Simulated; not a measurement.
# Geometry relaxation, with input and output: Ti3Cl (part 1 of 2)

The run: geometry relaxation of Ti3Cl (slab, 4 atoms in the cell). Method and program: DFT PBE, scalar-relativistic, plane waves, PAW, PAW set soft_1, no spin polarisation.

The structure derives from an entry of the Crystallography Open Database. The input holds or restrains some coordinates. Forces given for the steps count only the free coordinates. Figures and captions count atoms from 1; the log counts them from 0 in places.

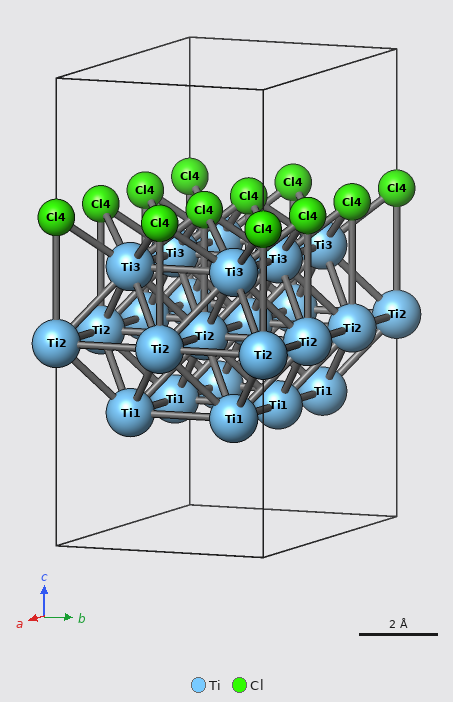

*The starting structure (ball-and-stick view of the 3 × 2 repeat of the cell, with the vacuum cut short, seen slightly off an axis; atoms are numbered from 1 in the order of the input). An atom can appear more than once, as a periodic image.*

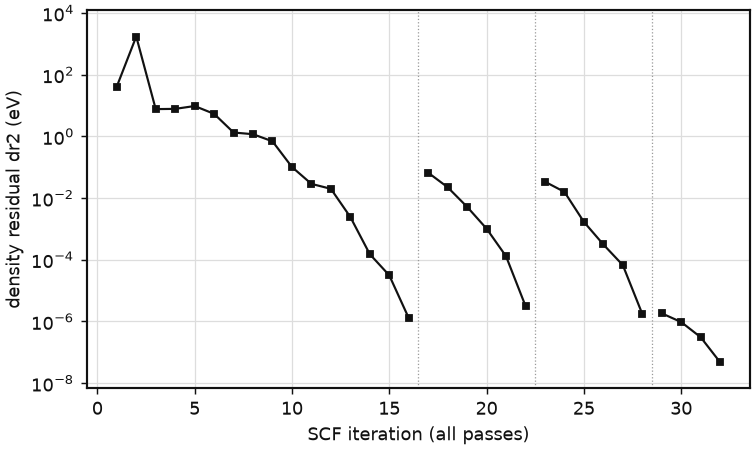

*Convergence of the self-consistent field: density residual dr2 against the SCF iteration. The dotted lines part the SCF passes of the relaxation: geometry steps, rejected trials and re-solves on a re-selected basis.*

The passes take 16, 6, 6 and 4 iterations.

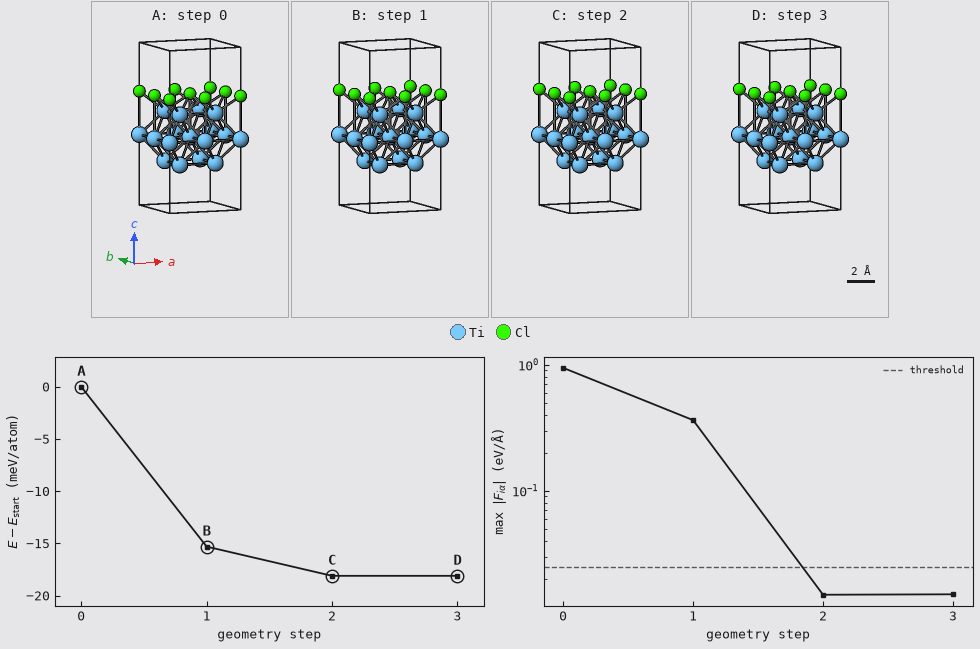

*Frames of the restrained relaxation (ball-and-stick view of the 2 × 2 repeat of the cell, with the vacuum cut short, seen slightly off an axis) above the curves, on which the letters mark them (the first geometry is step 0 here and step 1 in the log).*

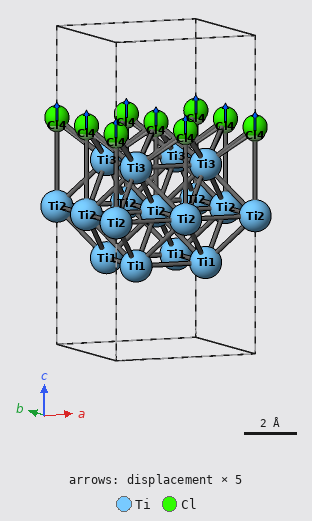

*Start (faint) and end (solid) with the displacements as blue arrows, magnified 5 times (ball-and-stick view of the 2 × 2 repeat of the cell, with the vacuum cut short, seen slightly off an axis).*

After 3 geometry steps the energy has fallen by 18.1 meV per atom. Largest force component: 0.94 eV/Å at the start, 0.015 eV/Å at the end. Cl4 moves most: 0.16 Å. Ti stays in place. The cell stays as it was. Distances before and after: Ti2–Cl4 3.283 → 3.442 Å, Ti3–Cl4 2.476 → 2.568 Å. Among the angles that change: Ti3–Cl4–Ti3 112.2° → 106.4°, Ti3–Cl4–Ti3 71.9° → 68.9°, Ti2–Cl4–Ti3 56.1° → 53.2°. (Atoms are counted from 1 in the order of the input.)

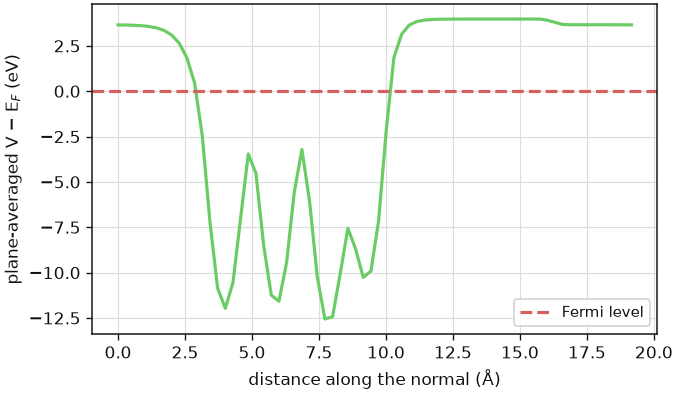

*Plane average of the electrostatic potential energy of an electron across the cell, from the Fermi level.*

The vacuum level lies 3.98 eV above the Fermi level on the upper side and 3.66 eV on the lower.

These pictures come from the run below.

Input
```yaml
crystal:
  lattice:
    - [2.9075446952, 0.0, 0.0]
    - [0.0, 2.9075446952, 0.0]
    - [0.0, 0.0, 19.3059824261]
  atoms:
    - { symbol: Ti, position: [0.5, 0.5, 0.2071896634] }
    - { symbol: Ti, position: [0.0, 0.0, 0.305758354] }
    - { symbol: Ti, position: [0.5, 0.5, 0.4043297178] }
    - { symbol: Cl, position: [1.0, 1.0, 0.4758332291] }
basis:
  ecutwfc: 420
kpoints:
  mp_grid: { grid: [9, 9, 1] }
hamiltonian:
  xc: pbe
  pseudopotentials: { kind: paw, paw: { folder: soft_1 } }
scf:
  occupations: { method: gaussian, width: 0.1 }
output:
  forces: true
  eigenvalues: true
relax:
  adjacent_minimum: "off"
  f_tol: 0.025
  max_steps: 16
  constraints: [{ sites: [0, 1, 2] }, { sites: [3], fix: xy }]
efield:
  axis: 3
  dipole_correction: true
  ramp_width: 0.04
```

Run as:
```bash
dft run input.yaml --threads 1 --pin off --max-ram 3072MiB --backend cpu --events-out ev --progress --plain --runs-dir out
```

Log
```
Engine: dft, x86_64-unknown-linux-gnu
Pseudopotentials: kind: paw
Pseudopotential: Ti, paw, valence charge 12, recommended cutoff 420 eV (normal), [file]
Pseudopotential: Cl, paw, valence charge 7, recommended cutoff 420 eV (normal), [file]
Functional definition: PBE
  parameter kappa = 0.804
  parameter beta = 0.06672455060314922
  exchange = pbe_x(kappa = kappa, mu = beta*pi^2/3)
  correlation = pbe_c(beta = beta)
Crystal: 4 atoms, lattice volume = 163.209 Å³
Basis set: ecut = 420 eV, 3157 PW (Γ), exchange–correlation on 40×40×270 points (8 copies of the dense FFT grid, shifted against one another)
Bands: 26, of which v1, the nominal top of the filled ones, is band 22 counted from 1 (21 counted from 0)
Symmetry: 8 space group operations
Space group: P4mm (ITA 99), of the structure as read, at distance tolerance 5.5e-5 Å
k-points: 15 of 81
Non-local potential: Ti, projectors of the file, l = 0: 3, l = 1: 2, l = 2: 3, l = 3: 1
Non-local potential: Cl, projectors of the file, l = 0: 2, l = 1: 2, l = 2: 1
PAW form: soft (Blöchl's): semilocal exchange-correlation on the pseudo side does not see the compensation charge
PAW one-centre angular grid: Ti, 590 points (default); XC on 64 Gauss nodes
PAW one-centre angular grid: Cl, 110 points (default); XC on 64 Gauss nodes
Initial density: superposition of atomic densities (neutral atoms: chi_scale 0, normalization atom)
Initial wavefunctions: pseudopotential atomic-orbital guess
Functional: x = pbe(κ = 0.804, μ = 0.2195149727645171), c = pbe(β = 0.06672455060314922)
SCF iter   1: F=—  HF=-8583.286013 eV  |F-HF|=—  |Δ(HF+E_count)|=         —  Δρ=5.97e-2  dr2=4.14e1  ethr=3.10e-3  p=-0.000 e·Å  D=-3.16e-7 V/Å  ΔV_dip=0.00 eV  dr2_dipole=3.66e-2  V_vac-E_F(+/−)=8.20/8.20 eV  ⟨swp⟩=8.4  Hψ=2047  notcnv=0
efield: sawtooth ramp at fractional position 0.8215 (placed from the atoms, in the widest stretch of the axis that holds none; the zero of the levels goes with the place), width 0.0400; the density the first Hamiltonian is built on has a dipole p = -0.000 e·Å; the dipole correction subtracts the counter field D = -3.16e-7 V/Å, which shifts the + side's vacuum level by +0.00 eV against the − side's; the planar-averaged density in the ramp window peaks in size at 3.7e-7 e/Å³
preconditioner: auto → LDOS  [insulator: Δε(μ)=0.165 eV  Ē_g=5.248 eV  σ=0.100 eV  W_gap=0.72  n_scr=16 (ndim 8)  ℏωp=12.7 eV  f_vac=0.533  D(μ)=0.91/eV (n_scr^D=6)  ε∞_Penn≈6.8  β→1.0]
SCF iter   2: F=—  HF=-8638.957681 eV  |F-HF|=—  |Δ(HF+E_count)|=    5.57e1  Δρ=1.64e-1  dr2=1.74e3  ethr=3.10e-3  p=0.278 e·Å  D=3.08e-1 V/Å  ΔV_dip=-5.95 eV  dr2_dipole=8.59e2  V_vac-E_F(+/−)=-7.07/-1.12 eV  ⟨swp⟩=18.9  Hψ=5505  notcnv=0  defer=11  recentre
SCF iter   3: F=—  HF=-8580.889155 eV  |F-HF|=—  |Δ(HF+E_count)|=    5.81e1  Δρ=3.99e-2  dr2=7.69e0  ethr=3.10e-3  p=0.008 e·Å  D=9.41e-3 V/Å  ΔV_dip=-0.18 eV  dr2_dipole=4.44e-4  V_vac-E_F(+/−)=7.08/7.24 eV  ⟨swp⟩=13.5  Hψ=3234  notcnv=0  defer=10
SCF iter   4: F=—  HF=-8580.234446 eV  |F-HF|=—  |Δ(HF+E_count)|=   6.55e-1  Δρ=2.32e-2  dr2=7.83e0  ethr=3.10e-3  p=-0.232 e·Å  D=-2.57e-1 V/Å  ΔV_dip=4.96 eV  dr2_dipole=1.96e0  V_vac-E_F(+/−)=11.35/6.43 eV  ⟨swp⟩=6.9  Hψ=1019  notcnv=0  defer=7
SCF iter   5: F=—  HF=-8580.142399 eV  |F-HF|=—  |Δ(HF+E_count)|=   9.20e-2  Δρ=2.28e-2  dr2=9.68e0  ethr=3.10e-3  p=-0.454 e·Å  D=-5.04e-1 V/Å  ΔV_dip=9.72 eV  dr2_dipole=5.49e0  V_vac-E_F(+/−)=15.39/5.80 eV  ⟨swp⟩=3.5  Hψ=704  notcnv=0  defer=4
SCF iter   6: F=—  HF=-8580.115014 eV  |F-HF|=—  |Δ(HF+E_count)|=   2.74e-2  Δρ=1.93e-2  dr2=5.40e0  ethr=3.10e-3  p=-0.412 e·Å  D=-4.57e-1 V/Å  ΔV_dip=8.82 eV  dr2_dipole=1.78e-1  V_vac-E_F(+/−)=15.16/6.52 eV  ⟨swp⟩=8.0  Hψ=1039  notcnv=0  defer=10
SCF iter   7: F=—  HF=-8579.898453 eV  |F-HF|=—  |Δ(HF+E_count)|=   2.17e-1  Δρ=8.26e-3  dr2=1.34e0  ethr=3.10e-3  p=-0.503 e·Å  D=-5.57e-1 V/Å  ΔV_dip=10.76 eV  dr2_dipole=7.99e-1  V_vac-E_F(+/−)=16.13/5.56 eV  ⟨swp⟩=5.1  Hψ=784  notcnv=0  defer=5
SCF iter   8: F=—  HF=-8579.590345 eV  |F-HF|=—  |Δ(HF+E_count)|=   3.08e-1  Δρ=7.70e-3  dr2=1.18e0  ethr=3.10e-3  p=-0.399 e·Å  D=-4.43e-1 V/Å  ΔV_dip=8.55 eV  dr2_dipole=9.46e-1  V_vac-E_F(+/−)=13.41/5.01 eV  ⟨swp⟩=2.0  Hψ=482  notcnv=0  defer=2
SCF iter   9: F=—  HF=-8579.316179 eV  |F-HF|=—  |Δ(HF+E_count)|=   2.74e-1  Δρ=4.90e-3  dr2=6.94e-1  ethr=2.75e-3  p=-0.287 e·Å  D=-3.18e-1 V/Å  ΔV_dip=6.14 eV  dr2_dipole=6.91e-1  V_vac-E_F(+/−)=10.31/4.28 eV  ⟨swp⟩=1.7  Hψ=446  notcnv=0  defer=2
SCF iter  10: F=—  HF=-8579.172609 eV  |F-HF|=—  |Δ(HF+E_count)|=   1.44e-1  Δρ=3.29e-3  dr2=1.02e-1  ethr=1.61e-3  p=-0.189 e·Å  D=-2.09e-1 V/Å  ΔV_dip=4.04 eV  dr2_dipole=6.11e-2  V_vac-E_F(+/−)=7.84/3.87 eV  ⟨swp⟩=4.3  Hψ=715  notcnv=0  defer=4
SCF iter  11: F=—  HF=-8579.102388 eV  |F-HF|=—  |Δ(HF+E_count)|=   7.02e-2  Δρ=2.29e-3  dr2=2.89e-2  ethr=2.37e-4  p=0.006 e·Å  D=7.17e-3 V/Å  ΔV_dip=-0.14 eV  dr2_dipole=6.42e-4  V_vac-E_F(+/−)=3.66/3.80 eV  ⟨swp⟩=3.5  Hψ=698  notcnv=0  defer=1
SCF iter  12: F=—  HF=-8579.099304 eV  |F-HF|=—  |Δ(HF+E_count)|=   3.08e-3  Δρ=1.01e-3  dr2=2.00e-2  ethr=6.71e-5  p=-0.003 e·Å  D=-3.57e-3 V/Å  ΔV_dip=0.07 eV  dr2_dipole=8.25e-3  V_vac-E_F(+/−)=3.62/3.56 eV  ⟨swp⟩=2.2  Hψ=523  notcnv=0
SCF iter  13: F=—  HF=-8579.098978 eV  |F-HF|=—  |Δ(HF+E_count)|=   3.27e-4  Δρ=4.07e-4  dr2=2.44e-3  ethr=4.64e-5  p=-0.001 e·Å  D=-1.59e-3 V/Å  ΔV_dip=0.03 eV  dr2_dipole=1.02e-3  V_vac-E_F(+/−)=3.64/3.61 eV  ⟨swp⟩=1.1  Hψ=392  notcnv=0
SCF iter  14: F=—  HF=-8579.099056 eV  |F-HF|=—  |Δ(HF+E_count)|=   7.83e-5  Δρ=1.28e-4  dr2=1.52e-4  ethr=5.68e-6  p=0.000 e·Å  D=1.15e-4 V/Å  ΔV_dip=-0.00 eV  dr2_dipole=4.02e-5  V_vac-E_F(+/−)=3.62/3.62 eV  ⟨swp⟩=1.7  Hψ=439  notcnv=0
SCF iter  15: F=—  HF=-8579.099064 eV  |F-HF|=—  |Δ(HF+E_count)|=   8.19e-6  Δρ=6.10e-5  dr2=3.13e-5  ethr=3.54e-7  p=-0.000 e·Å  D=-2.26e-4 V/Å  ΔV_dip=0.00 eV  dr2_dipole=1.18e-5  V_vac-E_F(+/−)=3.62/3.61 eV  ⟨swp⟩=2.3  Hψ=512  notcnv=0
SCF iter  16: F=-8579.099067 eV  HF=-8579.099066 eV  |F-HF|=8.71e-7  |Δ(HF+E_count)|=   1.61e-6  Δρ=2.62e-5  dr2=1.29e-6  ethr=3.63e-8  p=-0.000 e·Å  D=-2.97e-4 V/Å  ΔV_dip=0.01 eV  dr2_dipole=9.89e-10  V_vac-E_F(+/−)=3.62/3.61 eV  ⟨swp⟩=14.9  Hψ=2814  notcnv=0
SCF 1 converged in 16 iterations: F = -8579.099067 eV  dr2 = 1.29e-6
  greatest PAW one-centre occupation: 0.999 electrons in one spin orbital (limit 2), on the Ti atom at site 1 (counted from 0), in its partial waves of l = 0
relax step   1: F+E_penalty+E_count = -8579.09906673 eV  Δ(F+E_penalty+E_count) = +0.000e0 eV  max|allowed force component| = 9.441e-1 eV/Å  Δτ_max = 0.0000 Å  (16 SCF iters, dr2 threshold 1.56e-5 eV, accepted)
Initial density: handed on by an earlier stage of this run
Initial wavefunctions: those handed on with the density
iter 1 solved again at ethr=1.83e-4 eV; its pass at ethr=3.10e-3 eV (dr2=7.86e-2 eV) is discarded
```

Cost: the PBE relaxation behind this (4 atoms in its input) took 11 s of wall time on one thread of AMD EPYC 9R45 (Zen 5), with a peak memory of 0.44 GiB. The host was shared, so the time is rough. The program was a development build.
